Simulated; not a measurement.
# Charge state 0 of Y_Sc in MgSc2S4 (Fd-3m)

How does the lattice of MgSc2S4 (Fd-3m) respond to Y_Sc at charge 0, and which states lie at the filling edge? The model is a cell of 56 host atoms with 1 Sc taken out and 1 Y put in.

Method: plane-wave PAW DFT, PBEsol; relaxation and single points of a defect supercell.

## (1) Set-up

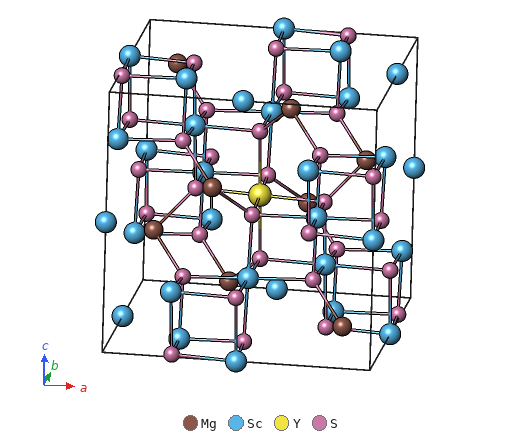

The cell as given, slightly off an axis (magnesium brown, scandium blue, yttrium yellow, sulfur pink). Bonds to atoms that aren't drawn are left out. Some periodic images of atoms are drawn too.

The cell holds 56 atoms: 8 Mg, 15 Sc, 1 Y and 32 S. Cell: a = 10.581 Å, b = 10.581 Å, c = 10.581 Å, α = 90.0°, β = 90.0°, γ = 90.0°. It derives from MgSc2S4 (space group Fd-3m). Nearest the centre at fractional (0.625, 0.375, 0.375): Y23 at 0.00 Å, S31 at 2.56 Å, S51 at 2.56 Å, S41 at 2.56 Å, S40 at 2.56 Å, S47 at 2.56 Å, S55 at 2.56 Å, Sc13 at 3.74 Å.

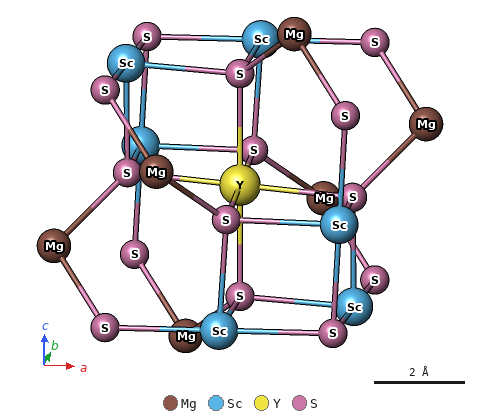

The atoms within 5 Å of the centre.

Known beforehand: the electronic dielectric constant, 6.61, and the static one, 15.67, from a response run on this crystal (DFPT, PBEsol) at that run's own cell.

The cell's shortest repeat is 10.6 Å.

## (2) Relaxing the atoms, PBEsol

Random displacements of about 0.05 Å break the site symmetry at the start, so that the relaxation can reach a distorted minimum if there is one. Forces are taken at one point at (¼, ¼, ¼).

q0.relax/input.yaml reads:

```yaml
crystal:
  lattice:
    - [10.58071308, 0.0, 0.0]
    - [0.0, 10.58071308, 0.0]
    - [0.0, 0.0, 10.58071308]
  atoms:
    - { symbol: Mg, position: [0.0, 0.0, 0.0] }
    - { symbol: Mg, position: [0.0, 0.5, 0.5] }
    - { symbol: Mg, position: [0.5, 0.0, 0.5] }
    - { symbol: Mg, position: [0.5, 0.5, 0.0] }
    - { symbol: Mg, position: [0.25, 0.25, 0.25] }
    - { symbol: Mg, position: [0.25, 0.75, 0.75] }
    - { symbol: Mg, position: [0.75, 0.25, 0.75] }
    - { symbol: Mg, position: [0.75, 0.75, 0.25] }
    - { symbol: Sc, position: [0.125, 0.125, 0.625] }
    - { symbol: Sc, position: [0.125, 0.625, 0.125] }
    - { symbol: Sc, position: [0.625, 0.125, 0.125] }
    - { symbol: Sc, position: [0.625, 0.625, 0.625] }
    - { symbol: Sc, position: [0.375, 0.375, 0.625] }
    - { symbol: Sc, position: [0.375, 0.875, 0.125] }
    - { symbol: Sc, position: [0.875, 0.375, 0.125] }
    - { symbol: Sc, position: [0.875, 0.875, 0.625] }
    - { symbol: Sc, position: [0.375, 0.125, 0.875] }
    - { symbol: Sc, position: [0.375, 0.625, 0.375] }
    - { symbol: Sc, position: [0.875, 0.125, 0.375] }
    - { symbol: Sc, position: [0.875, 0.625, 0.875] }
    - { symbol: Sc, position: [0.125, 0.375, 0.875] }
    - { symbol: Sc, position: [0.125, 0.875, 0.375] }
    - { symbol: Sc, position: [0.625, 0.375, 0.375] }
    - { symbol: Sc, position: [0.625, 0.875, 0.875] }
    - { symbol: S, position: [0.38308278, 0.11691722, 0.11691722] }
    - { symbol: S, position: [0.38308278, 0.61691722, 0.61691722] }
    - { symbol: S, position: [0.88308278, 0.11691722, 0.61691722] }
    - { symbol: S, position: [0.88308278, 0.61691722, 0.11691722] }
    - { symbol: S, position: [0.36691722, 0.36691722, 0.86691722] }
    - { symbol: S, position: [0.36691722, 0.86691722, 0.36691722] }
    - { symbol: S, position: [0.86691722, 0.36691722, 0.36691722] }
    - { symbol: S, position: [0.86691722, 0.86691722, 0.86691722] }
    - { symbol: S, position: [0.36691722, 0.13308278, 0.63308278] }
    - { symbol: S, position: [0.36691722, 0.63308278, 0.13308278] }
    - { symbol: S, position: [0.86691722, 0.13308278, 0.13308278] }
    - { symbol: S, position: [0.86691722, 0.63308278, 0.63308278] }
    - { symbol: S, position: [0.11691722, 0.11691722, 0.38308278] }
    - { symbol: S, position: [0.11691722, 0.61691722, 0.88308278] }
    - { symbol: S, position: [0.61691722, 0.11691722, 0.88308278] }
    - { symbol: S, position: [0.61691722, 0.61691722, 0.38308278] }
    - { symbol: S, position: [0.38308278, 0.38308278, 0.38308278] }
    - { symbol: S, position: [0.38308278, 0.88308278, 0.88308278] }
    - { symbol: S, position: [0.88308278, 0.38308278, 0.88308278] }
    - { symbol: S, position: [0.88308278, 0.88308278, 0.38308278] }
    - { symbol: S, position: [0.13308278, 0.36691722, 0.63308278] }
    - { symbol: S, position: [0.13308278, 0.86691722, 0.13308278] }
    - { symbol: S, position: [0.63308278, 0.36691722, 0.13308278] }
    - { symbol: S, position: [0.63308278, 0.86691722, 0.63308278] }
    - { symbol: S, position: [0.13308278, 0.13308278, 0.86691722] }
    - { symbol: S, position: [0.13308278, 0.63308278, 0.36691722] }
    - { symbol: S, position: [0.63308278, 0.13308278, 0.36691722] }
    - { symbol: S, position: [0.63308278, 0.63308278, 0.86691722] }
    - { symbol: S, position: [0.11691722, 0.38308278, 0.11691722] }
    - { symbol: S, position: [0.11691722, 0.88308278, 0.61691722] }
    - { symbol: S, position: [0.61691722, 0.38308278, 0.61691722] }
    - { symbol: S, position: [0.61691722, 0.88308278, 0.11691722] }
  supercell: [1, 1, 1]
  defects: [{ substitution: { at: 22, symbol: "Y" } }]
basis:
  ecutwfc: 420
  xc_grid: 2
hamiltonian:
  xc: pbesol
kpoints:
  mp_grid: { grid: [1, 1, 1], shift: [0.25, 0.25, 0.25] }
scf:
  occupations: { method: fixed }
  max_iter: 80
output:
  forces: true
  charged_corrections: { epsilon: 6.61, static_epsilon: 15.67 }
relax:
  f_tol: 0.02
  max_steps: 80
  random_displacement: { amplitude: 0.05, seed: 4172 }
checkpoint:
  write: "../q0.relax.run"
  compress: false
  write_wavefunctions: true
  write_every: 100000
```

Launch:

```
$ dft run input.yaml --threads 4 --pin off --max-ram 7536MiB --backend cpu --events-out ev --progress --plain --runs-dir out
```

Numbers of over 12 decimals in the logs are rounded to 6 here.

The program printed:

```text
[... repeated set-up lines and file paths are left out, and long positions are rounded to six places ...]
Engine: dft, aarch64-unknown-linux-gnu
Pseudopotentials: kind: paw
Pseudopotential: Mg, paw, valence charge 10, recommended cutoff 420 eV (normal), Mg.paw
Pseudopotential: Sc, paw, valence charge 11, recommended cutoff 420 eV (normal), Sc.paw
Pseudopotential: Y, paw, valence charge 11, recommended cutoff 420 eV (normal), Y.paw
Pseudopotential: S, paw, valence charge 6, recommended cutoff 420 eV (normal), S.paw
Functional definition: PBEsol
  exchange = pbesol_x
  correlation = pbesol_c
Crystal: 56 atoms, lattice volume = 1184.527 Å³
Basis set: ecut = 420 eV, 23031 PW (Γ), exchange–correlation on 144×144×144 points (8 copies of the dense FFT grid, shifted against one another)
Bands: 280, of which v1, the nominal top of the filled ones, is band 224 counted from 1 (223 counted from 0)
Symmetry: 1 space group operations
k-points: 1
Non-local potential: Mg, projectors of the file, l = 0: 3, l = 1: 2, l = 2: 1
Non-local potential: Sc, projectors of the file, l = 0: 3, l = 1: 2, l = 2: 3, l = 3: 1
Non-local potential: Y, projectors of the file, l = 0: 3, l = 1: 2, l = 2: 2, l = 3: 1
Non-local potential: S, projectors of the file, l = 0: 2, l = 1: 2, l = 2: 2
PAW form: soft (Blöchl's): semilocal exchange-correlation on the pseudo side does not see the compensation charge
PAW frozen core: Mg, regenerated for the run's functional, and the local potential with it (the file was generated under x = pbe(κ = 0.804, μ = 0.219515), c = pbe(β = 0.066725))
PAW frozen core: Sc, regenerated for the run's functional, and the local potential with it (the file was generated under x = pbe(κ = 0.804, μ = 0.219515), c = pbe(β = 0.066725))
PAW frozen core: Y, regenerated for the run's functional, and the local potential with it (the file was generated under x = pbe(κ = 0.804, μ = 0.219515), c = pbe(β = 0.066725))
PAW frozen core: S, regenerated for the run's functional, and the local potential with it (the file was generated under x = pbe(κ = 0.804, μ = 0.219515), c = pbe(β = 0.066725))
PAW one-centre angular grid: Mg, 110 points (default); XC on 64 Gauss nodes
PAW one-centre angular grid: Sc, 590 points (default); XC on 64 Gauss nodes
PAW one-centre angular grid: Y, 590 points (default); XC on 64 Gauss nodes
PAW one-centre angular grid: S, 110 points (default); XC on 64 Gauss nodes
Initial density: superposition of atomic densities (neutral atoms: chi_scale 0, normalization atom), corrected by the library's trained network
Initial wavefunctions: pseudopotential atomic-orbital guess
Functional: x = pbesol(κ = 0.804, μ = 0.123457), c = pbesol(β = 0.046)
SCF iter   1: F=—  HF=-79180.288192 eV  |F-HF|=—  |Δ(HF+E_count)|=         —  Δρ=4.61e-3  dr2=4.28e-1  ethr=1.77e-3  ⟨swp⟩=4.0  Hψ=872  notcnv=0  defer=53
preconditioner: auto → Resta (q_TF=auto, 2.320 Å⁻¹)  ε∞=6.2  [insulator: Δε(μ)=1.876 eV  Ē_g=7.578 eV  n_scr=250 (ndim 8)  ℏωp=17.3 eV  f_vac=0.021  ε∞_Penn≈6.2]
SCF iter   2: F=—  HF=-79180.187921 eV  |F-HF|=—  |Δ(HF+E_count)|=   1.00e-1  Δρ=2.04e-3  dr2=6.18e-2  ethr=9.54e-5  ⟨swp⟩=2.0  Hψ=393  notcnv=0  defer=54
SCF iter   3: F=—  HF=-79180.174238 eV  |F-HF|=—  |Δ(HF+E_count)|=   1.37e-2  Δρ=6.94e-4  dr2=7.79e-3  ethr=1.38e-5  ⟨swp⟩=2.0  Hψ=403  notcnv=0  defer=54
SCF iter   4: F=—  HF=-79180.174564 eV  |F-HF|=—  |Δ(HF+E_count)|=   3.27e-4  Δρ=2.25e-4  dr2=6.74e-4  ethr=1.74e-6  ⟨swp⟩=2.0  Hψ=357  notcnv=0  defer=53
SCF iter   5: F=—  HF=-79180.174960 eV  |F-HF|=—  |Δ(HF+E_count)|=   3.96e-4  Δρ=4.66e-5  dr2=3.93e-5  ethr=1.50e-7  ⟨swp⟩=2.0  Hψ=405  notcnv=0  defer=54
SCF iter   6: F=—  HF=-79180.175002 eV  |F-HF|=—  |Δ(HF+E_count)|=   4.22e-5  Δρ=2.29e-5  dr2=1.16e-5  ethr=2.23e-9  ⟨swp⟩=4.0  Hψ=905  notcnv=0
SCF iter   7: F=-79180.175006 eV  HF=-79180.175006 eV  |F-HF|=1.04e-8  |Δ(HF+E_count)|=   3.78e-6  Δρ=8.40e-6  dr2=1.46e-6  ethr=2.23e-9  ⟨swp⟩=4.0  Hψ=721  notcnv=0
SCF 1 converged in 7 iterations: F = -79180.175006 eV  dr2 = 1.46e-6
  greatest PAW one-centre occupation: 1.000 electrons in one spin orbital (limit 2), on the Mg atom at site 5 (counted from 0), in its partial waves of l = 0
relax step   1: F+E_penalty+E_count = -79180.17500617 eV  Δ(F+E_penalty+E_count) = +0.000e0 eV  max|allowed force component| = 1.800e0 eV/Å  Δτ_max = 0.0000 Å  (7 SCF iters, dr2 threshold 1.00e-5 eV, accepted)
[... the SCF cycles and remarks between the steps are left out from here to the last step ...]
relax step   2: F+E_penalty+E_count = -79180.99433300 eV  Δ(F+E_penalty+E_count) = -8.193e-1 eV  max|allowed force component| = 3.563e-1 eV/Å  Δτ_max = 0.1966 Å  (5 SCF iters, dr2 threshold 1.00e-4 eV, accepted)
relax step   3: F+E_penalty+E_count = -79181.09530962 eV  Δ(F+E_penalty+E_count) = -1.010e-1 eV  max|allowed force component| = 3.369e-2 eV/Å  Δτ_max = 0.0586 Å  (6 SCF iters, dr2 threshold 7.93e-6 eV, accepted)
SCF iter   1: F=—  HF=-79181.096130 eV  |F-HF|=—  |Δ(HF+E_count)|=         —  Δρ=2.35e-4  dr2=7.17e-4  ethr=2.00e-6  ⟨swp⟩=5.0  Hψ=515  notcnv=0  defer=54
SCF iter   2: F=—  HF=-79181.096012 eV  |F-HF|=—  |Δ(HF+E_count)|=   1.19e-4  Δρ=1.22e-4  dr2=1.55e-4  ethr=1.60e-7  ⟨swp⟩=2.0  Hψ=394  notcnv=0  defer=53
SCF iter   3: F=—  HF=-79181.095994 eV  |F-HF|=—  |Δ(HF+E_count)|=   1.73e-5  Δρ=2.26e-5  dr2=6.72e-6  ethr=3.46e-8  ⟨swp⟩=2.0  Hψ=361  notcnv=0  defer=50
SCF iter   4: F=—  HF=-79181.096149 eV  |F-HF|=—  |Δ(HF+E_count)|=   1.55e-4  Δρ=8.25e-6  dr2=1.28e-6  ethr=1.50e-9  ⟨swp⟩=3.0  Hψ=443  notcnv=0  defer=50
SCF iter   5: F=—  HF=-79181.096149 eV  |F-HF|=—  |Δ(HF+E_count)|=   5.29e-8  Δρ=2.55e-6  dr2=1.30e-7  ethr=2.86e-10  ⟨swp⟩=2.0  Hψ=437  notcnv=0  defer=50
SCF iter   6: F=-79181.096150 eV  HF=-79181.096150 eV  |F-HF|=5.03e-9  |Δ(HF+E_count)|=   3.61e-8  Δρ=1.04e-6  dr2=2.26e-8  ethr=2.23e-11  ⟨swp⟩=4.0  Hψ=879  notcnv=0
SCF 4 converged in 6 iterations: F = -79181.096150 eV  dr2 = 2.26e-8
relax step   4: F+E_penalty+E_count = -79181.09614951 eV  Δ(F+E_penalty+E_count) = -8.399e-4 eV  max|allowed force component| = 4.363e-3 eV/Å  Δτ_max = 0.0078 Å  (6 SCF iters, accepted)
NSCF: frozen V_eff on 1 k-points
the band table was solved once a step of the walk had ended and its energy, with any forces and stress, was formed, with the checks that follow a solve (1202 applications of the Hamiltonian). They found nothing against the state; [...]
SCF converged after 6 iterations
Free energy (F): -79181.096150 eV
Harris-Foulkes:  -79181.096150 eV  (|F-HF|=5.03e-9)
Internal energy: -79181.096150 eV  (E = F + TS)
E sigma→0 (E₀):  -79181.096150 eV
Fermi energy:    5.881306 eV
--- Per-component energies (eV) ---
  E_band       = -5732.418599
  E_kinetic    = 8294.134060
  E_local      = -33094.324735  (includes V_loc(G=0)·N_el)
  E_nonlocal   = 2944.885531
  E_hartree    = 11770.499737
  E_xc         = -5069.400323
  E_vxc        = -5275.245539  (∫ρ·V_xc dr)
  E_paw        = -37683.390143  (= ΣΔE_a)
  E_vpaw       = -2142.876692  (= ΣTr[D̂ρ^β])
  E_aug_tail   = 0.000183  (compensation charges beyond the density's cutoff)
  E_ewald      = -26348.037884
  E_core_change = 4.537424  (= ΣΔE_core)
  E_smearing   = -0.000000  (= −TS)
  E_closure    = -0.000000  (closes the sum)
  Σ components = -79181.096150   (vs F -79181.096150, Δ=0.00e0)
--- Forces (eV/Å), atoms counted from 1 ---
  atom   1  Mg    -0.00003297    -0.00072968    -0.00020404
  atom   2  Mg     0.00203763     0.00075360     0.00236539
  [... 8 atoms left out ...]
  atom  11  Sc    -0.00136060    -0.00270429    -0.00411787
  [... 1 atom left out ...]
  atom  13  Sc     0.00018332    -0.00225927     0.00249328
  [... 4 atoms left out ...]
  atom  18  Sc     0.00151746    -0.00018589    -0.00079908
  [... 4 atoms left out ...]
  atom  23  Y      0.00138731    -0.00076698    -0.00087078
  [... 7 atoms left out ...]
  atom  31  S     -0.00054505    -0.00063894     0.00047880
  [... 8 atoms left out ...]
  atom  40  S      0.00064739     0.00165905     0.00155778
  atom  41  S      0.00075005    -0.00022142    -0.00038189
  [... 5 atoms left out ...]
  atom  47  S     -0.00098523    -0.00110755    -0.00054089
  [... 3 atoms left out ...]
  atom  51  S     -0.00146851     0.00073874    -0.00046288
  [... 3 atoms left out ...]
  atom  55  S      0.00091361     0.00180679    -0.00132485
  [... 1 atom left out ...]
  max |Σ_I F_I| component: 2.11e-5 eV/Å
--- Band table (eV) ---
  k-point 0: bands = ["-68.3628", "-68.3627", "-68.3624", "-68.3622", [... 272 left out ...] "10.2096", "10.2377", "10.2396", "10.3210"]
--- Relaxed structure (4 steps of the walk, 4 accepted, 0 SCFs on fresh bases) ---
  F+E_penalty+E_count = -79181.09614951 eV   max|allowed force component| = 4.363e-3 eV/Å
  atoms:
    - { symbol: Mg, position: [0.001648, -0.001190, -0.001408] }
    - { symbol: Mg, position: [0.001036, 0.501277, 0.501073] }
    [... 8 atoms left out ...]
    - { symbol: Sc, position: [0.627210, 0.122095, 0.121921] }
    [... 1 atom left out ...]
    - { symbol: Sc, position: [0.372367, 0.377100, 0.627982] }
    [... 4 atoms left out ...]
    - { symbol: Sc, position: [0.372406, 0.628163, 0.376831] }
    [... 4 atoms left out ...]
    - { symbol: Y, position: [0.625242, 0.375114, 0.375080] }
    [... 7 atoms left out ...]
    - { symbol: S, position: [0.878253, 0.363814, 0.363678] }
    [... 8 atoms left out ...]
    - { symbol: S, position: [0.614132, 0.628147, 0.386371] }
    - { symbol: S, position: [0.372255, 0.386528, 0.386351] }
    [... 5 atoms left out ...]
    - { symbol: S, position: [0.636434, 0.363774, 0.122022] }
    [... 3 atoms left out ...]
    - { symbol: S, position: [0.636446, 0.122056, 0.363586] }
    [... 3 atoms left out ...]
    - { symbol: S, position: [0.614090, 0.386549, 0.628121] }
    [... 1 atom left out ...]
```

It took 57 s on 4 threads of Arm Neoverse V1, shared host; peak memory 2.1 GiB; 3.6 min of CPU time.

Relaxation path:

```
step  energy less that of the first step (eV)  largest force component (eV/Å)
   1                                   0.0000                          1.7998
   2                                  -0.8193                          0.3563
   3                                  -0.9203                          0.0337
   4                                  -0.9211                          0.0044
```

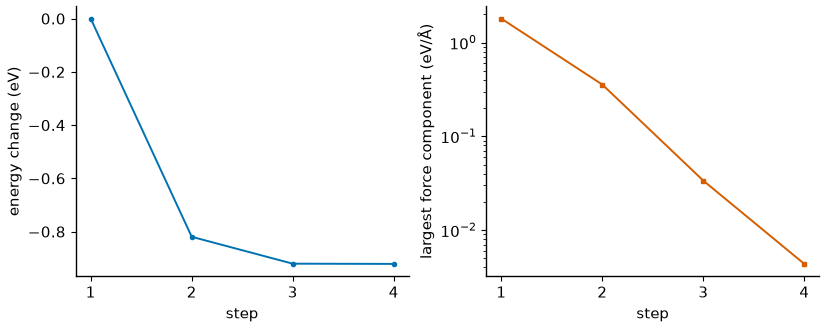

Energy and largest force along the relaxation.

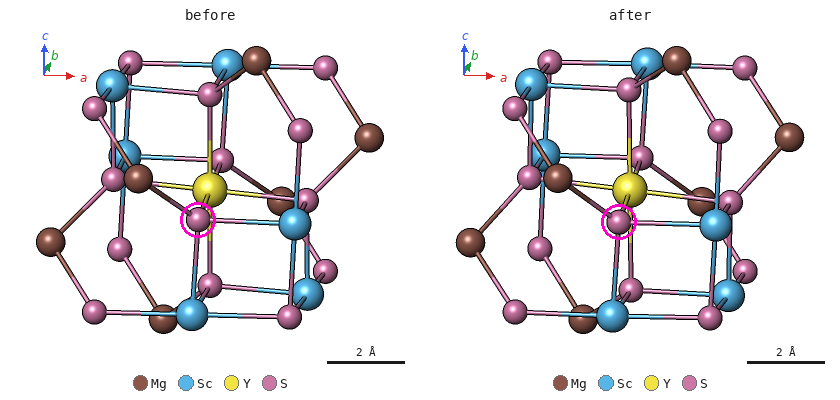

Before and after: the atoms that start within 5 Å of the centre. S51, which moves most, is ringed if it is among them.

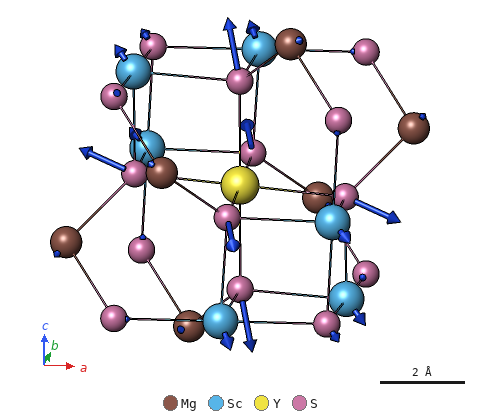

Displacements in the relaxation from the typed sites near the centre, exaggerated, the mean shift taken out; the longest in the cell stands for 0.13 Å.

The atoms that moved most (Å, from the sites as typed, ahead of the random displacement, the mean shift of all atoms taken out):

```
atom      dx      dy      dz  length
 S51   0.033  -0.119  -0.035   0.128
 S55  -0.033   0.035   0.118   0.128
 S41  -0.117   0.035   0.034   0.127
 S31   0.117  -0.035  -0.034   0.127
 S47   0.033  -0.035  -0.117   0.127
 S40  -0.032   0.117   0.035   0.126
Sc11   0.021  -0.033  -0.033   0.051
Sc12  -0.020   0.032   0.032   0.050
```

The largest force component ends at 0.0044 eV/Å, within the tolerance of 0.02 eV/Å. The energy fell by 0.92 eV, counted from the randomly displaced start.

Neighbours of Y23 at the end:

```
atom  distance (Å)
 S41         2.682
 S31         2.682
 S40         2.683
 S55         2.683
 S47         2.683
 S51         2.683
Sc13         3.784
Sc19         3.785
Sc18         3.785
Sc15         3.785
Sc12         3.787
Sc11         3.787
```

[end of part 1 of 2]

[Logs are printed without paths, hosts, clocks, repeated set-up lines and the standing remarks that a program may print on its own settings, such as how far it seeks lower states.]

[Hosts, paths, dates, database ids (printed as entryN), source tags and the programs' standing remarks are cut or masked in the printed files.]

[A defect's name tells the site on which it was built; relaxed atoms can leave that site.]

[For some hosts the program warned that the k-mesh of the response run may be too coarse for force constants and the static dielectric constant; such warnings are not shown here.]
